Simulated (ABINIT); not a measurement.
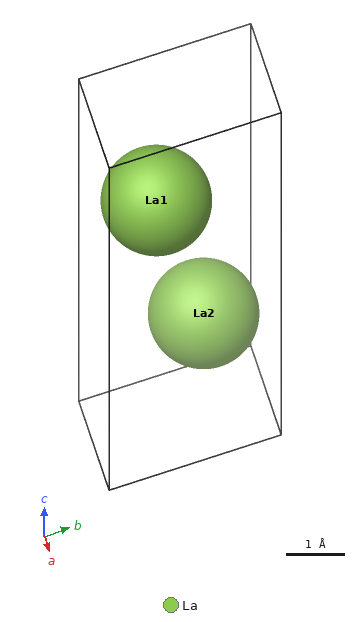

Figure 1. The structure as given in the input (spheres-only view of the cell of the calculation, seen at an oblique angle; atoms are numbered from 1 in the order of the input). An atom can appear more than once, as a periodic image.

# Positron calculation, with input and output: La (part 1 of 2)

La (2 atoms in the cell), computed with Kohn-Sham DFT of a periodic cell, LDA, JTH PAW LDA v2.0, no spin polarisation (ABINIT 10.8.3).

The structure derives from an entry of the Crystallography Open Database. The geometry was changed: volume scaled by 1.04.

### The program's output
```
.Version 10.8.3 of ABINIT
 DATASET    1 : space group P6_3/m m c (#194); Bravais hP (primitive hexag.)
================================================================================
 Values of the parameters that define the memory need for DATASET  1.
     intxc =       0    ionmov =       0      iscf =      17    lmnmax =      32
     lnmax =       8     mgfft =      45  mpssoang =       4    mqgrid =    3001
     natom =       2  nloc_mem =       2    nspden =       1   nspinor =       1
    nsppol =       1      nsym =      24    n1xccc =       1    ntypat =       1
    occopt =       7   xclevel =       1
       mpw =        1454          nfft =       32805          nkpt =          21
 PAW method is used; the additional fine FFT grid is defined by:
   mgfftf=        60    nfftf =     77760
================================================================================
================================================================================

 DATASET    2 : space group P6_3/m m c (#194); Bravais hP (primitive hexag.)
================================================================================
 Values of the parameters that define the memory need for DATASET  2.
     intxc =       0    ionmov =       0      iscf =      17    lmnmax =      32
     lnmax =       8     mgfft =      45  mpssoang =       4    mqgrid =    3001
     natom =       2  nloc_mem =       2    nspden =       1   nspinor =       1
    nsppol =       1      nsym =      24    n1xccc =       1    ntypat =       1
    occopt =       2   xclevel =       1
       mpw =         719          nfft =       32805          nkpt =           1
 PAW method is used; the additional fine FFT grid is defined by:
   mgfftf=        60    nfftf =     77760
================================================================================
================================================================================

--------------------------------------------------------------------------------
------------- Echo of variables that govern the present computation ------------
--------------------------------------------------------------------------------
 -outvars: echo values of preprocessed input variables --------
            acell      7.1797267267E+00  7.1797267268E+00  1.1621584328E+01 Bohr
              amu      1.38905500E+02
          chkprim           0
      chksymtnons           0
             ecut      1.50000000E+01 Hartree
           getden1          0
           getden2          1
              ixc           7
           jdtset        1    2
           kptopt1          1
           kptopt2          0
         kptrlatt        6    0    0      0    6    0      0    0    4
          kptrlen1     4.30783604E+01
          kptrlen2     3.00000000E+01
            natom           2
            nband1         18
            nband2          1
           ndtset           2
            ngfft          27      27      45
          ngfftdg          36      36      60
             nkpt1         21
             nkpt2          1
            nline1          4
            nline2         10
           nnsclo1          0
           nnsclo2          2
            nstep          80
             nsym          24
           ntypat           1
           occopt1          7
           occopt2          2
        optforces1          2
        optforces2          0
        optstress1          1
        optstress2          0
        pawecutdg      3.00000000E+01 Hartree
         positron1          0
         positron2          1
           prtden1          1
           prtden2          0
        prtebands           0
           prteig           0
            prtwf           0
            rprim      1.0000000000E+00  0.0000000000E+00  0.0000000000E+00
                      -5.0000000000E-01  8.6602540380E-01  0.0000000000E+00
                       0.0000000000E+00  0.0000000000E+00  1.0000000000E+00
           shiftk1     0.00000000E+00  0.00000000E+00  0.00000000E+00
           shiftk2     5.00000000E-01  5.00000000E-01  5.00000000E-01
          spgroup         194
           toldfe1     0.00000000E+00 Hartree
           toldfe2     1.00000000E-07 Hartree
           tolsym      1.00000000E-06
           tolvrs1     1.00000000E-10
           tolvrs2     0.00000000E+00
           tsmear1     7.34986444E-03 Hartree
           tsmear2     1.00000000E-02 Hartree
            typat      1  1
           useylm           1
           xangst      1.8996738808E+00  1.0967772265E+00  4.6124081828E+00
                      -1.7639727879E-11  2.1935544530E+00  1.5374693943E+00
            xcart      3.5898633633E+00  2.0726085793E+00  8.7161882463E+00
                      -3.3334254626E-11  4.1452171585E+00  2.9053960821E+00
             xred      6.6666666667E-01  3.3333333333E-01  7.5000000000E-01
                       3.3333333333E-01  6.6666666667E-01  2.5000000000E-01
            znucl       57.00000

================================================================================

 chkinp: Checking input parameters for consistency, jdtset=   1.

 chkinp: Checking input parameters for consistency, jdtset=   2.

================================================================================
== DATASET  1 ==================================================================

--- !DatasetInfo
iteration_state: {dtset: 1, }
dimensions: {natom: 2, nkpt: 21, mband: 18, nsppol: 1, nspinor: 1, nspden: 1, mpw: 1454, }
cutoff_energies: {ecut:  15.0, pawecutdg:  30.0, }
electrons: {nelect:   2.20000000E+01, charge:   0.00000000E+00, occopt:   7.00000000E+00, tsmear:   7.34986444E-03, }
meta: {optdriver: 0, ionmov: 0, optcell: 0, iscf: 17, paral_kgb: 0, }
...

 Exchange-correlation functional for the present dataset will be:
  LDA: Perdew-Wang 92 LSD fit to Ceperley-Alder data - ixc=7
  J.P.Perdew and Y.Wang, PRB 45, 13244 (1992)

 Real(R)+Recip(G) space primitive vectors, cartesian coordinates (Bohr,Bohr^-1):
 R(1)=  7.1797267  0.0000000  0.0000000  G(1)=  0.1392811  0.0804140  0.0000000
 R(2)= -3.5898634  6.2178257  0.0000000  G(2)=  0.0000000  0.1608279  0.0000000
 R(3)=  0.0000000  0.0000000 11.6215843  G(3)=  0.0000000  0.0000000  0.0860468
 Unit cell volume ucvol=  5.1881413E+02 bohr^3
 Angles (23,13,12)=  9.00000000E+01  9.00000000E+01  1.20000000E+02 degrees

 Coarse grid specifications (used for wave-functions):

 getcut: wavevector=  0.0000  0.0000  0.0000  ngfft=  27  27  45
         ecut(hartree)=     15.000   => boxcut(ratio)=   2.07913

 Fine grid specifications (used for densities):

 getcut: wavevector=  0.0000  0.0000  0.0000  ngfft=  36  36  60
         ecut(hartree)=     30.000   => boxcut(ratio)=   2.03362

--- Pseudopotential description ------------------------------------------------
- pspini: atom type   1  psp file is ./La.LDA_PW-JTH.xml
 Pseudopotential format is: paw10
 basis_size (lnmax)=  8 (lmn_size= 32), orbitals=   0   0   1   1   2   2   3   3
 Spheres core radius: rc_sph= 2.51647158
 Shapefunction is SIN type: shapef(r)=[sin(pi*r/rshp)/(pi*r/rshp)]**2
 Radius for shape functions =  1.95079210
 Compensation charge density is not taken into account in XC energy/potential

   2.80983037E+03                                ecore*ucvol(ha*bohr**3)
--------------------------------------------------------------------------------

================================================================================

--- !BeginCycle
iteration_state: {dtset: 1, }
solver: {iscf: 17, nstep: 80, nline: 4, wfoptalg: 10, }
tolerances: {tolvrs: 1.00E-10, }
...

     iter   Etot(hartree)      deltaE(h)  residm     nres2
 ETOT  1  -64.271297136522    -6.427E+01 1.905E-01 2.986E-01
 ETOT  2  -64.362808354719    -9.151E-02 5.361E-03 4.044E-02
 ETOT  3  -64.362933629759    -1.253E-04 1.080E-03 1.231E-02
 ETOT  4  -64.362960789773    -2.716E-05 2.042E-03 1.135E-03
 ETOT  5  -64.362961400913    -6.111E-07 6.829E-04 4.767E-05
 ETOT  6  -64.362961669399    -2.685E-07 1.328E-03 2.483E-06
 ETOT  7  -64.362961676512    -7.114E-09 2.212E-04 1.496E-08
 ETOT  8  -64.362961677267    -7.545E-10 2.503E-04 2.323E-09
 ETOT  9  -64.362961677336    -6.911E-11 2.848E-04 5.538E-11

 At SCF step    9       nres2   =  5.54E-11 < tolvrs=  1.00E-10 =>converged.

 Cartesian components of stress tensor (hartree/bohr^3)
  sigma(1 1)=  1.21291855E-04  sigma(3 2)=  0.00000000E+00
  sigma(2 2)=  1.21291855E-04  sigma(3 1)=  0.00000000E+00
  sigma(3 3)=  1.18868522E-04  sigma(2 1)=  8.49158142E-14

--- !ResultsGS
iteration_state: {dtset: 1, }
comment   : Summary of ground state results
lattice_vectors:
- [  7.1797267,   0.0000000,   0.0000000, ]
- [ -3.5898634,   6.2178257,   0.0000000, ]
- [  0.0000000,   0.0000000,  11.6215843, ]
lattice_lengths: [   7.17973,    7.17973,   11.62158, ]
lattice_angles: [ 90.000,  90.000, 120.000, ] # degrees, (23, 13, 12)
lattice_volume:   5.1881413E+02
convergence: {deltae: -6.911E-11, res2:  5.538E-11, residm:  2.848E-04, diffor: null, }
etotal    :  -6.43629617E+01
entropy   :   0.00000000E+00
fermie    :   1.37214426E-01
cartesian_stress_tensor: # hartree/bohr^3
- [  1.21291855E-04,   8.49158142E-14,   0.00000000E+00, ]
- [  8.49158142E-14,   1.21291855E-04,   0.00000000E+00, ]
- [  0.00000000E+00,   0.00000000E+00,   1.18868522E-04, ]
pressure_GPa:  -3.5448E+00
xred      :
- [  6.6667E-01,   3.3333E-01,   7.5000E-01, La]
- [  3.3333E-01,   6.6667E-01,   2.5000E-01, La]
cartesian_forces: # hartree/bohr
- [ -5.62551750E-29,  -3.24789404E-29,  -0.00000000E+00, ]
- [  5.62551750E-29,   3.24789404E-29,  -0.00000000E+00, ]
force_length_stats: {min:   6.49578809E-29, max:   6.49578809E-29, mean:   6.49578809E-29, }
...

 Integrated electronic density in atomic spheres:
 ------------------------------------------------
 Atom  Sphere_radius  Integrated_density
    1        2.51647          7.93460787
    2        2.51647          7.93460787

================================================================================

 ----iterations are completed or convergence reached----

 Mean square residual over all n,k,spin=   39.128E-07; max=  28.478E-05
 reduced coordinates (array xred) for    2 atoms
       0.666666666667      0.333333333333      0.750000000000
       0.333333333333      0.666666666667      0.250000000000
 rms dE/dt=  2.4580E-28; max dE/dt=  5.3853E-28; dE/dt below (all hartree)
    1       0.000000000000      0.000000000000      0.000000000000
    2      -0.000000000000      0.000000000000      0.000000000000

 cartesian coordinates (angstrom) at end:
    1      1.89967388084284     1.09677722651719     4.61240818275343
    2     -0.00000000001764     2.19355445303438     1.53746939425114

 cartesian forces (hartree/bohr) at end:
    1     -0.00000000000000    -0.00000000000000    -0.00000000000000
    2      0.00000000000000     0.00000000000000    -0.00000000000000
 frms,max,avg= 3.7503450E-29 5.6255175E-29   0.000E+00  0.000E+00  0.000E+00 h/b

 cartesian forces (eV/Angstrom) at end:
    1     -0.00000000000000    -0.00000000000000    -0.00000000000000
    2      0.00000000000000     0.00000000000000    -0.00000000000000
 frms,max,avg= 1.9285049E-27 2.8927574E-27   0.000E+00  0.000E+00  0.000E+00 e/A
 length scales=  7.179726726700  7.179726726800 11.621584328400 bohr
              =  3.799347761703  3.799347761756  6.149877577005 angstroms
 Fermi (or HOMO) energy (hartree) =   0.13721   Average Vxc (hartree)=  -0.36797
 Eigenvalues (hartree) for nkpt=  21  k points:
 kpt#   1, nband= 18, wtk=  0.00694, kpt=  0.0000  0.0000  0.0000 (reduced coord)
  -1.07221   -1.06575   -0.49252   -0.45260   -0.45260   -0.44636   -0.44636   -0.44529
   0.01894    0.07459    0.17638    0.18554    0.18555    0.19054    0.19306    0.19554
   0.19613    0.19880
      occupation numbers for kpt#   1
   2.00000    2.00000    2.00000    2.00000    2.00000    2.00000    2.00000    2.00000
   2.00000    2.00000    0.00000    0.00000    0.00000    0.00000    0.00000    0.00000
   0.00000    0.00000
 prteigrs : prtvol=0 or 1, do not print more k-points.
```

Command: `abinit run.abi > log 2>&1`.
